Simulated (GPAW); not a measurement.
# How little is enough? Convergence of the optics of TiO2 (Rutile)

Aim: the k-mesh of the sum at mesh points that the static response and the spectrum of TiO2 (Rutile) need.

Program: GPAW 26.7.0. Level of theory: DFT, PBE, plane-wave PAW (GPAW data sets), scalar-relativistic, RPA, optical limit. Results are calculated unless marked as measured.

## (1) The starting structure

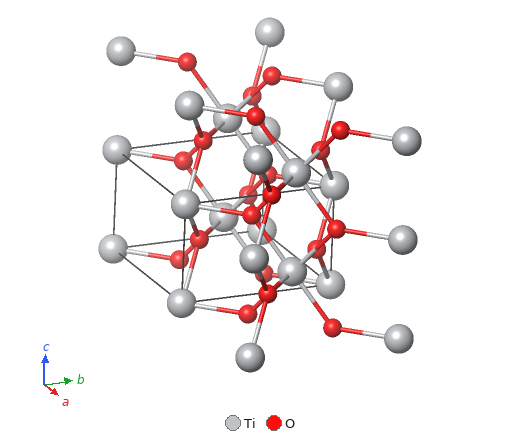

The cell as given, slightly off an axis (titanium light grey, oxygen red). 2×1×2 cells are drawn. Some periodic images of atoms are drawn too.

## (2) Ground state

First the ground state: is it a metal or has it a gap?

gs.py

```python
from ase import Atoms
from ase.dft.bandgap import bandgap
from gpaw import GPAW, PW, FermiDirac

atoms = Atoms(['Ti', 'Ti', 'O', 'O', 'O', 'O'],
              cell=[[4.592200000000, 0.000000000000, 0.000000000000],
                    [0.000000000000, 4.592200000000, 0.000000000000],
                    [0.000000000000, 0.000000000000, 2.957400000000]],
              scaled_positions=[[0.500000000000, 0.500000000000, 0.500000000000],
                                [0.000000000000, 0.000000000000, 0.000000000000],
                                [0.804960000000, 0.195040000000, 0.500000000000],
                                [0.695040000000, 0.695040000000, 0.000000000000],
                                [0.195040000000, 0.804960000000, 0.500000000000],
                                [0.304960000000, 0.304960000000, 0.000000000000]],
              pbc=[True, True, True])
atoms.calc = GPAW(mode=PW(550), xc='PBE', kpts={'size': (5, 5, 8), 'gamma': True},
                  occupations=FermiDirac(0.05), maxiter=150, txt='gs.txt')
print('energy (eV)', atoms.get_potential_energy())
print('Fermi level (eV)', atoms.calc.get_fermi_level())
print('valence electrons', atoms.calc.get_number_of_electrons())
print('gap (eV)', bandgap(atoms.calc, output=None)[0])
print('direct gap (eV)', bandgap(atoms.calc, direct=True, output=None)[0])
atoms.calc.write('gs.gpw')
```

Command:

```console
$ OMP_NUM_THREADS=1 python gs.py
```

Numbers of over 12 decimals in the logs are rounded to 6 here.

What it wrote:

```text
__  _  _
 | _ |_)|_||  |
 |__||  | ||/\| - 26.7.0

Versions:
  Python: 3.12.14
  ASE:    3.29.0
  Numpy:  2.5.5
  Scipy:  1.18.1
  Libxc:  7.0.0

Input parameters:
  mode=PW(ecut=550.0),
  kpts=MonkhorstPack(size=(5, 5, 8), gamma=True),
  maxiter=150,
  occupations=Occupations(name='fermi-dirac', width=0.05, fixmagmom=False),
  xc=XC(name='PBE')

Diagonalizing LCAO Hamiltonian
Converting LCAO to pw mode
[...]
|         16 |         1.830 |     2.000 |
|         17 |         3.102 |     2.000 |
[...]
|         31 |        12.321 |     0.000 |
|         32 |        13.489 |     0.000 |

Gap: 1.906 eV
Transition (v -> c):
  (s=0, k=0, n=23, [0.00, 0.00, 0.00]) -> (s=0, k=0, n=24, [0.00, 0.00, 0.00])
No difference between direct/indirect transitions

--- standard output ---
energy (eV) -51.383396
Fermi level (eV) 6.557455
valence electrons 48.0
gap (eV) 1.906112
direct gap (eV) 1.906112
[key lines of the parts left out:]
Converged in 12 steps
Free energy:     -51.383396
dipole moment: (-14.812404, -14.812404, -26.148411)  # |e|*Ang
```

Run time: 45 s. Hardware: 1 thread of Arm Neoverse V2, shared host; peak memory 0.2 GiB.

There is a gap, 1.91 eV on this mesh (points off the mesh can give less), so no carriers' term is needed.

## (3) Bands for the response

At the fixed density, many empty bands are solved on the mesh of the response, since the spectrum sums over them.

nscf.py

```python
from ase.dft.bandgap import bandgap
from gpaw import GPAW, FermiDirac

calc = GPAW('gs.gpw').fixed_density(kpts={'size': (7, 7, 11), 'gamma': True}, nbands=65, convergence={'bands': 59},
                                    occupations=FermiDirac(0.001), txt='nscf.txt')
print('gap (eV)', bandgap(calc, output=None)[0])
print('direct gap (eV)', bandgap(calc, direct=True, output=None)[0])
print('top band over the Fermi level (eV)', min(calc.get_eigenvalues(kpt=k)[58] for k in range(len(calc.get_ibz_k_points()))) - calc.get_fermi_level())
calc.write('full.gpw', mode='all')
```

Command:

```console
$ OMP_NUM_THREADS=1 python nscf.py
```

What it wrote:

```text
Diagonalizing LCAO Hamiltonian
Converting LCAO to pw mode
convergence criteria:
- Maximum integral of absolute [eigenst]ate change: 4e-08 eV^2 / valence electron
maximum number of iterations: 150

SCF iterations
|iter     |      energy | eigst |  dens |
|iter:   1||             | +2.93 |       |
|iter:   2||             | +1.72 |       |
|iter:   3||             | +0.40 |       |
[...]
|iter:  10||             | -6.13 |       |
|iter:  11||             | -6.91 |       |
|iter:  12||             | -7.50c|       |
SCF steps: 12
  __  _  _
 | _ |_)|_||  |
 |__||  | ||/\| - 26.7.0

Versions:
  Python: 3.12.14
  ASE:    3.29.0
  Numpy:  2.5.5
  Scipy:  1.18.1
  Libxc:  7.0.0

Input parameters:
  mode=PW(ecut=550.0),
  convergence={'bands': 59},
  gpts=array([25, 25, 16]),
  kpts=MonkhorstPack(size=(7, 7, 11), gamma=True),
  maxiter=150,
  nbands=65,
  occupations=Occupations(name='fermi-dirac', width=0.001, fixmagmom=False),
  parallel={},
  xc=XC(name='PBE')

--- standard output ---
gap (eV) 1.906112
direct gap (eV) 1.906112
top band over the Fermi level (eV) 29.836009
```

Run time: 2.9 min. Hardware: 1 thread; peak memory 0.4 GiB.

## (4) Dielectric function, RPA

Local fields let the induced charge screen the field inside the cell, which as a rule lowers ε, most along directions where the density is uneven.

df.py

```python
from gpaw.response.df import DielectricFunction

df = DielectricFunction('full.gpw', frequencies={'type': 'nonlinear', 'domega0': 0.03, 'omega2': 8},
                        ecut=70,
                        eta=0.12,
                        nbands=59,
                        txt='df.txt')
for direction in ['x', 'z']:
    df.get_dielectric_function(xc='RPA', direction=direction, filename=f'df_{direction}.csv')
```

Command:

```console
$ OMP_NUM_THREADS=1 python df.py
```

What it wrote:

```text
Using integrator: PointIntegrator
NonLinearFrequencyDescriptor(from 0.000 to 90.926 eV, 532 points)
Nonperiodic BCs:  [False False False]
Using integrator: PointIntegrator
NonLinearFrequencyDescriptor(from 0.000 to 90.926 eV, 532 points)
Nonperiodic BCs:  [False False False]

Calculating chi0 body with:
    Ground state adapter containing:
    Number of spins: 1
    Number of kpoints: 539
    Number of irreducible kpoints: 96
    Number of completely occupied states: 24
    Number of partially occupied states: 24

    Linear response parametrization:
    q_c: [0.0, 0.0, 0.0]
[...]
Calculating chi0 optical extensions with:
    Ground state adapter containing:
    Number of spins: 1
    Number of kpoints: 539
    Number of irreducible kpoints: 96
    Number of completely occupied states: 24
    Number of partially occupied states: 24

    Linear response parametrization:
    Number of frequency points: 532
    Planewave cutoff: 70.0
    Number of bands: 59
    Number of planewaves: 73
    Broadening (eta): 0.12
Integrating chi0 head and wings.

Symmetries of q_c:
    Direct symmetries (Uq -> q): 8
    Indirect symmetries (TUq -> q): 0
In total 8 allowed symmetries.

96 groups of equivalent kpoints. 82.189239% reduction.

Integral kind: spectral function wings
```

Wall time 29 s (1 thread); peak memory 0.38 GiB.

The Im ε has structure finer than the step of the table below, so its rows give means over 1 eV, whole bins alone (the curve runs from 0 to 14.0 eV). Peaks (eV: height): E ∥ x 3.0: 7.27, 3.8: 7.74, 4.5: 7.95, 7.6: 6.27; E ∥ z 3.7: 10.4, 7.4: 12.0.

Values under the direct gap are tails of Lorentzian lines. Im ε against photon energy; means over each step:

```csv
photon energy (eV),E ∥ x,E ∥ z
1,0.0805,0.102
2,0.422,0.563
3,5.36,6.73
4,7.31,9.29
5,5.40,4.91
6,3.40,4.73
7,4.83,7.56
8,4.96,7.94
9,2.30,3.82
10,1.65,1.71
11,1.22,0.844
12,1.16,0.552
13,1.49,0.773
```

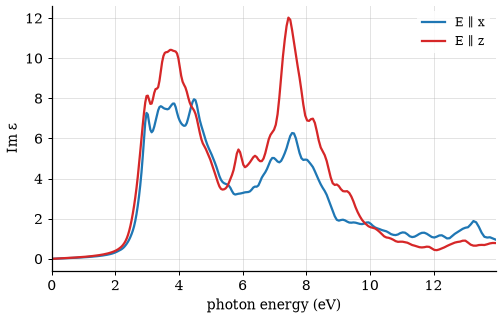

Im ε, plotted against photon energy.

## (5) K-mesh of the sum at mesh points

A plain sum over mesh points converges slowly, because sharp features of the joint density of states are sampled at few places.

df.py: that of step 4 with these lines changed.

```diff
@@ -7,3 +7,3 @@
                         txt='df.txt')
-for direction in ['x', 'z']:
+for direction in ['x']:
     df.get_dielectric_function(xc='RPA', direction=direction, filename=f'df_{direction}.csv')
```

Each run of this series follows a band step on its own mesh, and only the first axis is run.

```csv
k-mesh of the sum at mesh points,electronic dielectric constant ε∞ along x,against the last (%),curve against the last (%),time,memory (GiB)
3×3×5,6.671,+2.74,15.6,27 s,0.36
4×4×6,6.55,+0.87,9.9,62 s,0.37
5×5×7,6.51,+0.26,7.9,78 s,0.37
5×5×8,6.506,+0.20,5.6,100 s,0.37
6×6×9,6.496,+0.04,4.3,2.3 min,0.38
7×7×11,6.495,+0.02,3.6,3.4 min,0.38
9×9×13,6.493,+0.00,0.0,6.2 min,0.4
```

The curve's departure is the area between Im ε of a run and of the last, over the area under the last, as far as both reach. Times are for 1 thread of Arm Neoverse V2, shared host, the bands' step included.

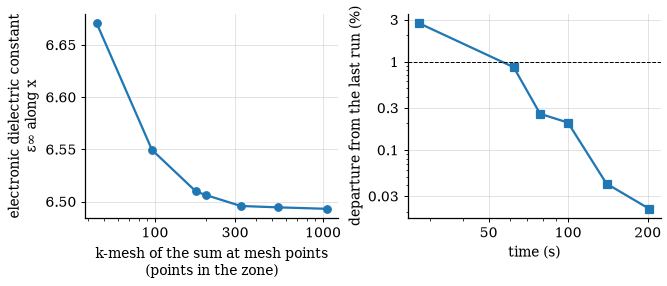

The result against the k-mesh of the sum at mesh points, and its departure from the last run against time; the dashed line marks 1 %.

The Im ε has structure finer than the step of the table below, so its rows give means over 0.5 eV, whole bins alone (the curve runs from 0 to 14.0 eV). Peaks (eV: height): 3×3×5 2.98: 8.60, 3.94: 11.6, 7.32: 5.82, 13.08: 2.62; 5×5×8 2.98: 7.30, 3.59: 7.74, 4.47: 8.68, 7.55: 6.63; 9×9×13 3.55: 7.73, 7.55: 6.11.

The runs together. Table of Im ε by photon energy; means over each step:

```csv
photon energy (eV),3×3×5,5×5×8,9×9×13
0.5,0.0372,0.0342,0.0338
1.0,0.0856,0.0780,0.0770
1.5,0.171,0.152,0.149
2.0,0.430,0.373,0.339
2.5,2.30,1.46,1.41
3.0,6.42,6.12,6.11
3.5,6.40,7.50,7.38
4.0,9.26,6.73,7.20
4.5,6.65,7.75,7.22
5.0,4.80,5.03,5.25
5.5,3.36,3.67,3.69
6.0,3.74,3.41,3.31
6.5,3.62,3.78,3.77
7.0,5.31,4.74,4.94
7.5,5.32,5.89,5.73
8.0,4.79,4.94,4.92
8.5,4.21,3.57,3.61
9.0,1.88,2.02,2.07
9.5,1.54,1.91,1.83
10.0,1.82,1.65,1.70
10.5,1.23,1.39,1.32
11.0,1.33,1.12,1.27
11.5,1.46,1.30,1.18
12.0,0.822,1.11,1.16
12.5,1.09,1.16,1.16
13.0,2.01,1.56,1.53
13.5,1.16,1.43,1.43
```

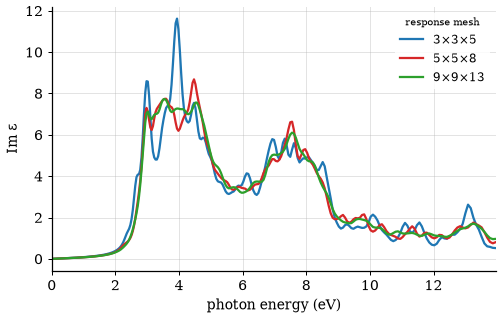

Im ε against photon energy.

From 4×4×6 on, the result stays within 1 % of the last run, at 17 % of its time. The whole curve is within 5 % from 6×6×9 on.

## (6) Outcome

| Item | Value |
| --- | --- |
| k-mesh of the sum at mesh points | 4×4×6 (6.550, 62 s) |

What this shows: Settings that hold the static response within 1 %: k-mesh of the sum at mesh points: 4×4×6. The cheapest run is off by 2.7 %. For the whole curve within 5 %: k-mesh of the sum at mesh points: 6×6×9. The other settings weren't varied here. Convergence concerns the numerics only. Excitons and phonon-assisted transitions are missing; PBE gaps are as a rule too small, which pulls the onset down and ε∞ up. The sum runs over mesh points, so small or evenly spaced maxima can still be ripples of the mesh. In this version of GPAW the matrix elements of the optical limit are incomplete, which can lower ε − 1 by up to a tenth where first-row anions or d states rule, and shift it by more in d metals.

[Machine, clock and banner lines and Python warnings are left out of the logs.]

[Logs are printed without paths, hosts, clocks, repeated set-up lines and the standing remarks that a program may print on its own settings, such as how far it seeks lower states.]

[Hosts, paths, dates, database ids (printed as entryN), source tags and the programs' standing remarks are cut or masked in the printed files.]
